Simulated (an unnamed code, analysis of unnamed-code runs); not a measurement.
# Charge state 0 of V_K in K2TiF6 (P-3m1)

Aim: the structure, spin and electronic states of V_K in K2TiF6 (P-3m1) with charge 0. The model is a cell of 54 host atoms with 1 K taken out.

Calculated with the unnamed code; plane-wave PAW DFT, r2SCAN; relaxation and single points of a defect supercell.

## (1) Starting point

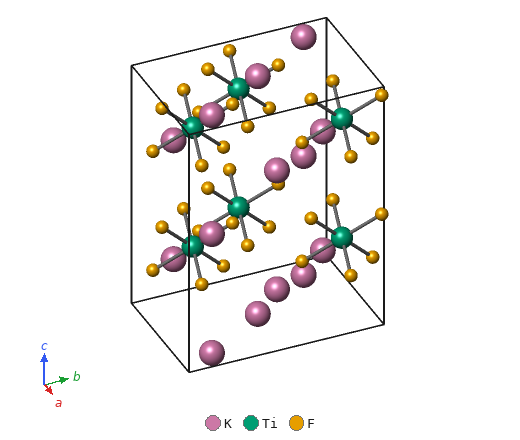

The cell as given, slightly off an axis (potassium pink, titanium teal, fluorine orange). Some periodic images of atoms are drawn too.

The cell holds 53 atoms: 11 K, 6 Ti and 36 F. Cell: a = 9.876 Å, b = 9.876 Å, c = 9.207 Å, α = 90.0°, β = 90.0°, γ = 120.0°. It derives from K2TiF6 (space group P-3m1). Nearest the centre at fractional (0.667, 0.667, 0.650): F44 at 2.79 Å, F37 at 2.79 Å, F41 at 2.79 Å, F50 at 2.87 Å, F51 at 2.87 Å, F47 at 2.87 Å, F46 at 2.87 Å, F49 at 2.87 Å.

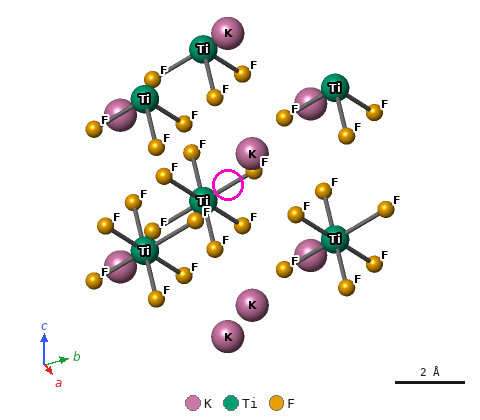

The atoms within 5 Å of the centre. A ring marks the centre wherever it is empty.

The host's dielectric constants go in as inputs: (2.35, 2.35, 2.30) for the electrons alone, (9.48, 9.48, 10.72) with the ions, from a response run on this crystal (DFPT, PBEsol) at that run's own cell.

The cell's shortest repeat is 9.2 Å.

Spin is on, and the cell's moment is fixed at 1 μB.

## (2) Geometry, r2SCAN

Random displacements of about 0.05 Å break the site symmetry at the start, so that the relaxation can reach a distorted minimum if there is one. Forces are taken at the zone centre alone. The electron count is odd, so at least one spin is unpaired; this run locks the moment at 1 μB.

q0_M1.relax_smeared/input.yaml reads:

```yaml
crystal:
  lattice:
    - [8.55307385, 4.93811949, 0.0]
    - [-8.55307385, 4.93811949, 0.0]
    - [0.0, 0.0, 9.20712616]
  atoms:
    - { symbol: K, position: [0.0, 0.66666667, 0.35015226] }
    - { symbol: K, position: [0.33333333, 0.33333333, 0.35015226] }
    - { symbol: K, position: [0.66666667, 0.0, 0.35015226] }
    - { symbol: K, position: [0.0, 0.33333333, 0.14984774] }
    - { symbol: K, position: [0.33333333, 0.0, 0.14984774] }
    - { symbol: K, position: [0.66666667, 0.66666667, 0.14984774] }
    - { symbol: Ti, position: [0.0, 0.0, 0.0] }
    - { symbol: Ti, position: [0.33333333, 0.66666667, 0.0] }
    - { symbol: Ti, position: [0.66666667, 0.33333333, 0.0] }
    - { symbol: F, position: [0.15764019, 0.0, 0.38670694] }
    - { symbol: F, position: [0.49097353, 0.66666667, 0.38670694] }
    - { symbol: F, position: [0.82430686, 0.33333333, 0.38670694] }
    - { symbol: F, position: [0.0, 0.15764019, 0.38670694] }
    - { symbol: F, position: [0.33333333, 0.82430686, 0.38670694] }
    - { symbol: F, position: [0.66666667, 0.49097353, 0.38670694] }
    - { symbol: F, position: [0.17569314, 0.50902647, 0.38670694] }
    - { symbol: F, position: [0.50902647, 0.17569314, 0.38670694] }
    - { symbol: F, position: [0.84235981, 0.84235981, 0.38670694] }
    - { symbol: F, position: [0.15764019, 0.15764019, 0.11329306] }
    - { symbol: F, position: [0.49097353, 0.82430686, 0.11329306] }
    - { symbol: F, position: [0.82430686, 0.49097353, 0.11329306] }
    - { symbol: F, position: [0.17569314, 0.66666667, 0.11329306] }
    - { symbol: F, position: [0.50902647, 0.33333333, 0.11329306] }
    - { symbol: F, position: [0.84235981, 0.0, 0.11329306] }
    - { symbol: F, position: [0.0, 0.84235981, 0.11329306] }
    - { symbol: F, position: [0.33333333, 0.50902647, 0.11329306] }
    - { symbol: F, position: [0.66666667, 0.17569314, 0.11329306] }
    - { symbol: K, position: [0.0, 0.66666667, 0.85015226] }
    - { symbol: K, position: [0.33333333, 0.33333333, 0.85015226] }
    - { symbol: K, position: [0.66666667, 0.0, 0.85015226] }
    - { symbol: K, position: [0.0, 0.33333333, 0.64984774] }
    - { symbol: K, position: [0.33333333, 0.0, 0.64984774] }
    - { symbol: Ti, position: [0.0, 0.0, 0.5] }
    - { symbol: Ti, position: [0.33333333, 0.66666667, 0.5] }
    - { symbol: Ti, position: [0.66666667, 0.33333333, 0.5] }
    - { symbol: F, position: [0.15764019, 0.0, 0.88670694] }
    - { symbol: F, position: [0.49097353, 0.66666667, 0.88670694] }
    - { symbol: F, position: [0.82430686, 0.33333333, 0.88670694] }
    - { symbol: F, position: [0.0, 0.15764019, 0.88670694] }
    - { symbol: F, position: [0.33333333, 0.82430686, 0.88670694] }
    - { symbol: F, position: [0.66666667, 0.49097353, 0.88670694] }
    - { symbol: F, position: [0.17569314, 0.50902647, 0.88670694] }
    - { symbol: F, position: [0.50902647, 0.17569314, 0.88670694] }
    - { symbol: F, position: [0.84235981, 0.84235981, 0.88670694] }
    - { symbol: F, position: [0.15764019, 0.15764019, 0.61329306] }
    - { symbol: F, position: [0.49097353, 0.82430686, 0.61329306] }
    - { symbol: F, position: [0.82430686, 0.49097353, 0.61329306] }
    - { symbol: F, position: [0.17569314, 0.66666667, 0.61329306] }
    - { symbol: F, position: [0.50902647, 0.33333333, 0.61329306] }
    - { symbol: F, position: [0.84235981, 0.0, 0.61329306] }
    - { symbol: F, position: [0.0, 0.84235981, 0.61329306] }
    - { symbol: F, position: [0.33333333, 0.50902647, 0.61329306] }
    - { symbol: F, position: [0.66666667, 0.17569314, 0.61329306] }
  host:
    repeats: [1, 1, 2]
    atoms:
      - { symbol: K, position: [0.0, 0.66666667, 0.70030452] }
      - { symbol: K, position: [0.33333333, 0.33333333, 0.70030452] }
      # ... 25 more atoms of the perfect host
basis:
  ecutwfc: 500
  xc_grid: 2
hamiltonian:
  xc: r2scan
  pseudopotentials: { kind: paw, paw: { folder: soft_1 } }
kpoints:
  mp_grid: { grid: [1, 1, 1] }
magnetization:
  spin_polarized: true
  initial_magnetization: 1
  spin_locking: { lock_magnetization: hard }
scf:
  occupations: { method: fermi_dirac, width: 0.01 }
  max_iter: 80
output:
  forces: true
  charged_corrections:
    epsilon: [2.35, 2.35, 2.3]
    static_epsilon: [9.48, 9.48, 10.72]
    defect_position: [0.666667, 0.666667, 0.649848]
relax:
  f_tol: 0.01
  max_steps: 80
  random_displacement: { amplitude: 0.05, seed: 8945 }
checkpoint:
  write: "../q0_M1.relax_smeared.run"
  compress: false
  write_wavefunctions: true
  write_every: 100000
```

Command:

```console
> dft run input.yaml --threads 4 --pin off --max-ram 7536MiB --backend cpu --events-out ev --progress --plain --runs-dir out
```

Numbers of over 12 decimals in the logs are rounded to 6 here.

The log of the run:

```text
[... repeated set-up lines and file paths are left out, and long positions are rounded to six places ...]
Warning: This run holds its total moment fixed (magnetization.spin_locking.lock_magnetization: hard) and mixes its density by anderson or broyden (scf.mixing.algorithm, typed or taken by auto). [...]
Engine: dft, aarch64-unknown-linux-gnu
Pseudopotentials: kind: paw
Pseudopotential: K, paw, valence charge 9, recommended cutoff 500 eV (meta_gga), soft_1/K.paw
Pseudopotential: Ti, paw, valence charge 12, recommended cutoff 500 eV (meta_gga), soft_1/Ti.paw
Pseudopotential: F, paw, valence charge 7, recommended cutoff 500 eV (meta_gga), soft_1/F.paw
Functional definition: r2SCAN
  parameter k0 = 0.174
  parameter k1 = 0.065
  parameter a1 = 4.9479
  exchange = r2scan_x(k0 = k0, k1 = k1, a1 = a1)
  correlation = r2scan_c
Crystal: 53 atoms, lattice volume = 777.746 Å³
Basis set: ecut = 500 eV, 19761 PW (Γ), exchange–correlation on 150×150×144 points (8 copies of the dense FFT grid, shifted against one another)
Bands: 265, of which v1, the nominal top of the filled ones, is band 212 counted from 1 (211 counted from 0)
Symmetry: 1 space group operations
k-points: 1
Non-local potential: K, projectors of the file, l = 0: 3, l = 1: 2, l = 2: 2
Non-local potential: Ti, projectors of the file, l = 0: 3, l = 1: 2, l = 2: 3, l = 3: 1
Non-local potential: F, projectors of the file, l = 0: 2, l = 1: 2, l = 2: 1
PAW form: soft (Blöchl's): semilocal exchange-correlation on the pseudo side does not see the compensation charge
PAW frozen core: K, regenerated for the run's functional (the file was generated under x = pbe(κ = 0.804, μ = 0.219515), c = pbe(β = 0.066725))
PAW frozen core: Ti, regenerated for the run's functional (the file was generated under x = pbe(κ = 0.804, μ = 0.219515), c = pbe(β = 0.066725))
PAW frozen core: F, regenerated for the run's functional (the file was generated under x = pbe(κ = 0.804, μ = 0.219515), c = pbe(β = 0.066725))
PAW one-centre angular grid: K, 302 points (default); XC on 160 Gauss nodes
PAW one-centre angular grid: Ti, 590 points (default); XC on 160 Gauss nodes
PAW one-centre angular grid: F, 302 points (default); XC on 160 Gauss nodes
Initial density: superposition of atomic densities (chi_scale 0.1, normalization cell, long waves kept (reshape's long-wave potential 0.43 eV rms))
Starting moments: Σ|m| = 1 μB on 53 of 53 sites
Initial wavefunctions: pseudopotential atomic-orbital guess
Functional: x = r2scan, c = r2scan; τ floored in thin density (d = 2e-4 eV/Å³)
SCF iter   1: F=—  HF=-61233.362989 eV  |F-HF|=—  |Δ(HF+E_count)|=         —  Δρ=5.43e-2 (↑5.22e-2 ↓5.43e-2)  dr2=9.21e1  dr2_τ=4.94e-1  dr2_m=1.38e-1  M=1.000 μB ∫|m|=1.032 μB  β_m=1.00  ethr=3.10e-3  ⟨swp⟩=6.0  Hψ=2016  notcnv=0  defer=44
preconditioner: auto → Kerker (q_TF=auto, 2.465 Å⁻¹)  [metal: Δε(μ)=0.010 eV  Ē_g=14.578 eV  σ=0.010 eV  W_gap=0.26  n_scr=198 (ndim 8)  ℏωp=25.0 eV  f_vac=0.027  D(μ)=52.21/eV (n_scr^D=574)]
spin=Collinear: Kerker preconditioning applied to the charge; magnetization (m = ρ↑ − ρ↓) channel mixes plain (no charge-response kernel on spin).
SCF iter   2: F=—  HF=-61216.756254 eV  |F-HF|=—  |Δ(HF+E_count)|=    1.66e1  Δρ=2.82e-2 (↑2.76e-2 ↓2.82e-2)  dr2=3.80e1  dr2_τ=2.75e-1  dr2_m=1.39e-2  M=1.000 μB ∫|m|=1.114 μB  β_m=1.00  ethr=3.10e-3  ⟨swp⟩=3.0  Hψ=942  notcnv=0  defer=88  κ⁻¹=1.0e0(r=1)
SCF iter   3: F=—  HF=-61217.886119 eV  |F-HF|=—  |Δ(HF+E_count)|=    1.13e0  Δρ=1.41e-2 (↑1.41e-2 ↓1.41e-2)  dr2=1.34e1  dr2_τ=3.49e-2  dr2_m=1.36e-3  M=1.000 μB ∫|m|=1.173 μB  β_m=1.00  ethr=3.10e-3  ⟨swp⟩=3.0  Hψ=942  notcnv=0  defer=88  κ⁻¹=3.3e-2(r=2)
SCF iter   4: F=—  HF=-61223.130959 eV  |F-HF|=—  |Δ(HF+E_count)|=    5.24e0  Δρ=9.40e-3 (↑9.40e-3 ↓9.38e-3)  dr2=7.92e0  dr2_τ=1.92e-2  dr2_m=4.30e-4  M=1.000 μB ∫|m|=1.169 μB  β_m=1.00  ethr=3.10e-3  ⟨swp⟩=2.0  Hψ=628  notcnv=0  defer=88  κ⁻¹=1.6e-2(r=3)
SCF iter   5: F=—  HF=-61223.018080 eV  |F-HF|=—  |Δ(HF+E_count)|=   1.13e-1  Δρ=6.47e-3 (↑6.44e-3 ↓6.47e-3)  dr2=3.77e0  dr2_τ=1.61e-2  dr2_m=2.60e-4  M=1.000 μB ∫|m|=1.186 μB  β_m=1.00  ethr=1.87e-3  ⟨swp⟩=3.0  Hψ=922  notcnv=0  defer=88  κ⁻¹=1.6e-3(r=4)
SCF iter   6: F=—  HF=-61222.176749 eV  |F-HF|=—  |Δ(HF+E_count)|=   8.41e-1  Δρ=4.02e-3 (↑3.59e-3 ↓4.02e-3)  dr2=1.11e0  dr2_τ=7.47e-3  dr2_m=7.79e-3  M=1.000 μB ∫|m|=1.229 μB  β_m=1.00  ethr=8.92e-4  ⟨swp⟩=3.5  Hψ=855  notcnv=0  defer=88  κ⁻¹=1.8e-4(r=5)
SCF iter   7: F=—  HF=-61222.370985 eV  |F-HF|=—  |Δ(HF+E_count)|=         —  Δρ=3.75e-3 (↑3.06e-3 ↓3.75e-3)  dr2=8.09e-1  dr2_τ=4.50e-3  dr2_m=5.08e-3  M=1.000 μB ∫|m|=1.199 μB  β_m=1.00  ethr=2.63e-4  ⟨swp⟩=2.0  Hψ=622  notcnv=0  defer=94  κ⁻¹=1.8e-4(r=5)
SCF iter   8: F=—  HF=-61222.492174 eV  |F-HF|=—  |Δ(HF+E_count)|=   1.21e-1  Δρ=2.94e-3 (↑2.51e-3 ↓2.94e-3)  dr2=6.52e-1  dr2_τ=2.45e-3  dr2_m=1.61e-3  M=1.000 μB ∫|m|=1.197 μB  β_m=1.00  ethr=1.91e-4  ⟨swp⟩=2.0  Hψ=542  notcnv=0  defer=94  κ⁻¹=1.5e-4(r=6)
SCF iter   9: F=—  HF=-61222.541553 eV  |F-HF|=—  |Δ(HF+E_count)|=   4.94e-2  Δρ=1.85e-3 (↑1.80e-3 ↓1.85e-3)  dr2=2.97e-1  dr2_τ=1.37e-3  dr2_m=1.88e-3  M=1.000 μB ∫|m|=1.204 μB  β_m=1.00  ethr=1.54e-4  ⟨swp⟩=3.0  Hψ=978  notcnv=0  defer=94  κ⁻¹=4.5e-5(r=7)
SCF iter  10: F=—  HF=-61222.550290 eV  |F-HF|=—  |Δ(HF+E_count)|=   8.74e-3  Δρ=1.49e-3 (↑1.27e-3 ↓1.49e-3)  dr2=1.27e-1  dr2_τ=7.62e-4  dr2_m=6.48e-4  M=1.000 μB ∫|m|=1.201 μB  β_m=1.00  ethr=7.02e-5  ⟨swp⟩=2.5  Hψ=782  notcnv=0  defer=94  κ⁻¹=1.2e-5(r=8)
SCF iter  11: F=—  HF=-61222.558286 eV  |F-HF|=—  |Δ(HF+E_count)|=   8.00e-3  Δρ=1.62e-3 (↑1.02e-3 ↓1.62e-3)  dr2=5.62e-2  dr2_τ=4.23e-4  dr2_m=1.42e-3  M=1.000 μB ∫|m|=1.194 μB  β_m=1.00  ethr=3.01e-5  ⟨swp⟩=3.5  Hψ=875  notcnv=0  defer=93  κ⁻¹=1.8e-5(r=8)
SCF iter  12: F=—  HF=-61222.574552 eV  |F-HF|=—  |Δ(HF+E_count)|=   1.63e-2  Δρ=1.04e-3 (↑6.84e-4 ↓1.04e-3)  dr2=2.53e-2  dr2_τ=1.75e-4  dr2_m=8.03e-4  M=1.000 μB ∫|m|=1.193 μB  β_m=1.00  ethr=1.33e-5  ⟨swp⟩=3.0  Hψ=847  notcnv=0  defer=93  κ⁻¹=9.2e-5(r=8)
SCF iter  13: F=—  HF=-61222.576246 eV  |F-HF|=—  |Δ(HF+E_count)|=   1.69e-3  Δρ=4.69e-4 (↑4.57e-4 ↓4.69e-4)  dr2=7.08e-3  dr2_τ=9.57e-5  dr2_m=5.21e-5  M=1.000 μB ∫|m|=1.192 μB  β_m=1.00  ethr=5.99e-6  ⟨swp⟩=4.5  Hψ=859  notcnv=0  defer=94  κ⁻¹=1.5e-4(r=8)
SCF iter  14: F=—  HF=-61222.578978 eV  |F-HF|=—  |Δ(HF+E_count)|=   2.73e-3  Δρ=5.33e-4 (↑2.13e-4 ↓5.33e-4)  dr2=2.35e-3  dr2_τ=4.79e-5  dr2_m=4.08e-4  M=1.000 μB ∫|m|=1.191 μB  β_m=1.00  ethr=1.67e-6  ⟨swp⟩=4.5  Hψ=966  notcnv=0  defer=94  κ⁻¹=1.4e-4(r=8)
[...]
SCF iter   6: F=—  HF=-61223.306516 eV  |F-HF|=—  |Δ(HF+E_count)|=   4.03e-7  Δρ=5.54e-6 (↑5.06e-6 ↓5.54e-6)  dr2=6.32e-7  dr2_τ=1.50e-8  dr2_m=4.08e-9  M=1.000 μB ∫|m|=1.213 μB  β_m=1.00  ethr=5.20e-10  ⟨swp⟩=2.0  Hψ=581  notcnv=0  defer=70  κ⁻¹=6.1e-5(r=5)
SCF iter   7: F=—  HF=-61223.306516 eV  |F-HF|=—  |Δ(HF+E_count)|=   2.22e-7  Δρ=2.88e-6 (↑2.58e-6 ↓2.88e-6)  dr2=1.40e-7  dr2_τ=3.41e-9  dr2_m=5.40e-9  M=1.000 μB ∫|m|=1.213 μB  β_m=1.00  ethr=1.49e-10  ⟨swp⟩=2.0  Hψ=892  notcnv=0  defer=70  κ⁻¹=1.3e-5(r=6)
SCF iter   8: F=—  HF=-61223.306516 eV  |F-HF|=—  |Δ(HF+E_count)|=   5.90e-8  Δρ=2.04e-6 (↑1.67e-6 ↓2.04e-6)  dr2=5.99e-8  dr2_τ=1.29e-9  dr2_m=1.16e-9  M=1.000 μB ∫|m|=1.213 μB  β_m=1.00  ethr=3.31e-11  ⟨swp⟩=2.5  Hψ=720  notcnv=0  defer=70  κ⁻¹=5.3e-6(r=7)
SCF iter   9: F=—  HF=-61223.306516 eV  |F-HF|=—  |Δ(HF+E_count)|=   3.02e-8  Δρ=1.65e-6 (↑7.86e-7 ↓1.65e-6)  dr2=3.22e-8  dr2_τ=2.79e-10  dr2_m=2.45e-9  M=1.000 μB ∫|m|=1.213 μB  β_m=1.00  ethr=1.42e-11  ⟨swp⟩=1.0  Hψ=1349  notcnv=0  κ⁻¹=1.3e-6(r=8)
SCF iter  10: F=—  HF=-61223.306516 eV  |F-HF|=—  |Δ(HF+E_count)|=   2.35e-9  Δρ=7.36e-7 (↑4.55e-7 ↓7.36e-7)  dr2=7.36e-9  dr2_τ=1.16e-10  dr2_m=6.97e-10  M=1.000 μB ∫|m|=1.213 μB  β_m=1.00  ethr=7.62e-12  ⟨swp⟩=2.0  Hψ=961  notcnv=0  κ⁻¹=4.7e-6(r=8)
SCF iter  11: F=—  HF=-61223.306516 eV  |F-HF|=—  |Δ(HF+E_count)|=   1.24e-9  Δρ=1.28e-6 (↑2.51e-7 ↓1.28e-6)  dr2=1.13e-8  dr2_τ=1.94e-10  dr2_m=2.72e-9  M=1.000 μB ∫|m|=1.213 μB  β_m=1.00  ethr=1.74e-12  ⟨swp⟩=2.0  Hψ=961  notcnv=0  κ⁻¹=5.2e-6(r=8)
SCF iter  12: F=—  HF=-61223.306516 eV  |F-HF|=—  |Δ(HF+E_count)|=  4.22e-10  Δρ=7.54e-7 (↑1.60e-7 ↓7.54e-7)  dr2=4.01e-9  dr2_τ=6.04e-11  dr2_m=8.19e-10  M=1.000 μB ∫|m|=1.213 μB  β_m=1.00  ethr=1.74e-12  ⟨swp⟩=2.0  Hψ=926  notcnv=0  κ⁻¹=3.1e-5(r=8)
SCF iter  13: F=-61223.306516 eV  HF=-61223.306516 eV  |F-HF|=1.11e-9  |Δ(HF+E_count)|=  2.91e-11  Δρ=5.31e-7 (↑8.90e-8 ↓5.31e-7)  dr2=1.81e-9  dr2_τ=2.44e-11  dr2_m=3.98e-10  M=1.000 μB ∫|m|=1.213 μB  ethr=1.00e-12  ⟨swp⟩=2.0  Hψ=864  notcnv=0
the starting moments were not kept: 6 of 53 ended reversed and 0 kept their direction, counting a site from 0.1 of the cell's largest site moment. [...]
SCF 6 converged in 13 iterations: F = -61223.306516 eV  dr2 = 1.81e-9
relax step   6: F+E_penalty+E_count = -61223.30651640 eV  Δ(F+E_penalty+E_count) = -9.107e-5 eV  max|allowed force component| = 2.823e-3 eV/Å  Δτ_max = 0.0052 Å  (13 SCF iters, accepted)
NSCF: frozen V_eff on 1 k-points
the band table was solved once a step of the walk had ended and its energy, with any forces and stress, was formed, with the checks that follow a solve (2040 applications of the Hamiltonian). They found nothing against the state; [...]
iter 1 solved again at ethr=1.00e-12 eV; its pass at ethr=3.10e-3 eV (dr2=2.46e-10 eV) is discarded
SCF iter   1: F=—  HF=-61223.306516 eV  |F-HF|=—  |Δ(HF+E_count)|=         —  Δρ=2.15e-7 (↑7.64e-8 ↓2.15e-7)  dr2=2.70e-10  dr2_τ=4.72e-12  dr2_m=6.14e-11  M=1.000 μB ∫|m|=1.213 μB  β_m=1.00  ethr=1.00e-12  ⟨swp⟩=2.0  Hψ=1863  notcnv=0
SCF iter   2: F=-61223.306516 eV  HF=-61223.306516 eV  |F-HF|=7.42e-10  |Δ(HF+E_count)|=  1.89e-10  Δρ=3.93e-7 (↑1.03e-7 ↓3.93e-7)  dr2=1.18e-9  dr2_τ=1.15e-11  dr2_m=1.63e-10  M=1.000 μB ∫|m|=1.213 μB  ethr=1.00e-12  ⟨swp⟩=1.0  Hψ=1068  notcnv=0
the starting moments were not kept: 6 of 53 ended reversed and 0 kept their direction, counting a site from 0.1 of the cell's largest site moment. [...]
SCF 7 converged in 2 iterations: F = -61223.306516 eV  dr2 = 1.18e-9
NSCF: frozen V_eff on 1 k-points
the band table was solved once a step of the walk had ended and its energy, with any forces and stress, was formed, with the checks that follow a solve (1618 applications of the Hamiltonian). They found nothing against the state; [...]
SCF converged after 2 iterations
Stability not checked: this state was not tested for a lower state beside it, because the mixer in use, unlike msr1, does not test its closes by its own steps (another_mixer; see scf.mixing.algorithm and scf.lower_state_search)
Magnetization: 1.0000 μB (212.0000 up, 211.0000 down)
Absolute magnetization: 1.2130 μB (∫|ρ↑−ρ↓|, with the PAW one-centre terms)
Spin contamination: 0.0010 ħ² per cell (⟨S²⟩ above its minimum at these occupations)
Per-site moments (μB) at R_I (Å): [(-0.00048152, 1.143715), (-0.000481095, 1.143543), (-0.000480076, 1.143872), [... 50 left out ...]
Free energy (F): -61223.306516 eV
Harris-Foulkes:  -61223.306516 eV  (|F-HF|=7.42e-10)
Internal energy: -61223.299099 eV  (E = F + TS)
E sigma→0 (E₀):  -61223.302808 eV
Entropy (-TS):   -0.007417 eV (-0.140 meV/atom)
Fermi energy:    0.736927 (↑ 3.422900, ↓ 0.736922) eV
--- Per-component energies (eV) ---
  E_band       = -4502.490592
  E_kinetic    = 11630.673101
  E_local      = -37659.496110  (includes V_loc(G=0)·N_el)
  E_nonlocal   = 3583.167886
  E_hartree    = 14301.145241
  E_xc         = -4913.700299
  E_vxc        = -7083.012457  (∫ρ·V_xc dr)
  E_paw        = -22414.645711  (= ΣΔE_a)
  E_vpaw       = -4064.716959  (= ΣTr[D̂ρ^β])
  E_aug_tail   = 0.009971  (compensation charges beyond the density's cutoff)
  E_vtau       = 488.593269  (kinetic-family band-sum trace: ∫τ·v_τ [+ j·A + Jᵃ·Aᵃ] dr)
  E_ewald      = -25745.644300
  E_core_change = -4.808877  (= ΣΔE_core)
  E_smearing   = -0.007417  (= −TS)
  E_closure    = 0.000000  (closes the sum)
  Σ components = -61223.306516   (vs F -61223.306516, Δ=0.00e0)
--- Forces (eV/Å), atoms counted from 1 ---
  atom   1  K     -0.00037911    -0.00065383     0.00036409
  atom   2  K     -0.00074787     0.00014436     0.00094391
  [... 15 atoms left out ...]
  atom  18  F     -0.00017768    -0.00100731    -0.00054345
  [... 18 atoms left out ...]
  atom  37  F      0.00006162     0.00045288    -0.00050998
  [... 3 atoms left out ...]
  atom  41  F      0.00000681     0.00032700     0.00060077
  [... 2 atoms left out ...]
  atom  44  F     -0.00147631    -0.00049678    -0.00062258
  [... 1 atom left out ...]
  atom  46  F     -0.00037178    -0.00039126    -0.00086133
  atom  47  F     -0.00064660    -0.00010102     0.00006872
  [... 1 atom left out ...]
  atom  49  F      0.00029376    -0.00056514    -0.00111410
  atom  50  F      0.00109451    -0.00041490    -0.00035452
  atom  51  F      0.00102095    -0.00016569     0.00027477
  atom  52  F      0.00022726     0.00048946    -0.00016003
  [... 1 atom left out ...]
  max |Σ_I F_I| component: 1.22e-3 eV/Å
--- Band table (eV) ---
  k-point 0 ↑: bands = ["-56.5886", "-56.5886", "-56.5885", "-56.5634", [... 257 left out ...] "13.2418", "13.2419", "13.2845", "13.4376"]
  k-point 0 ↓: bands = ["-56.6026", "-56.6026", "-56.6026", "-56.5724", [... 257 left out ...] "13.2468", "13.2469", "13.2879", "13.4431"]
--- Relaxed structure (6 steps of the walk, 6 accepted, 0 SCFs on fresh bases) ---
  F+E_penalty+E_count = -61223.30651640 eV   max|allowed force component| = 2.823e-3 eV/Å
  atoms:
    - { symbol: K, position: [-0.002866, 0.666598, 0.353114] }
    - { symbol: K, position: [0.335965, 0.335948, 0.353070] }
    [... 15 atoms left out ...]
    - { symbol: F, position: [0.848742, 0.848845, 0.380433] }
    [... 18 atoms left out ...]
    - { symbol: F, position: [0.485482, 0.666472, 0.892105] }
    [... 3 atoms left out ...]
    - { symbol: F, position: [0.666498, 0.485489, 0.891785] }
    [... 2 atoms left out ...]
    - { symbol: F, position: [0.847573, 0.847429, 0.892134] }
    [... 1 atom left out ...]
    - { symbol: F, position: [0.485702, 0.828639, 0.610704] }
    - { symbol: F, position: [0.828919, 0.485676, 0.610521] }
    [... 1 atom left out ...]
    - { symbol: F, position: [0.504360, 0.323510, 0.610709] }
    - { symbol: F, position: [0.847289, 0.009609, 0.610668] }
    - { symbol: F, position: [0.009556, 0.847312, 0.610584] }
    - { symbol: F, position: [0.323354, 0.504111, 0.610442] }
    [... 1 atom left out ...]
```

Elapsed: 4.4 min, on 4 threads of Arm Neoverse V1, shared host; peak memory 2.1 GiB.

(Continued in part 2 of 2.)

[Logs are printed without paths, hosts, clocks, repeated set-up lines and the standing remarks that a program may print on its own settings, such as how far it seeks lower states.]

[Hosts, paths, dates, database ids (printed as entryN), source tags and the programs' standing remarks are cut or masked in the printed files.]

[A defect's name tells the site on which it was built; relaxed atoms can leave that site.]

[For some hosts the program warned that the k-mesh of the response run may be too coarse for force constants and the static dielectric constant; such warnings are not shown here.]
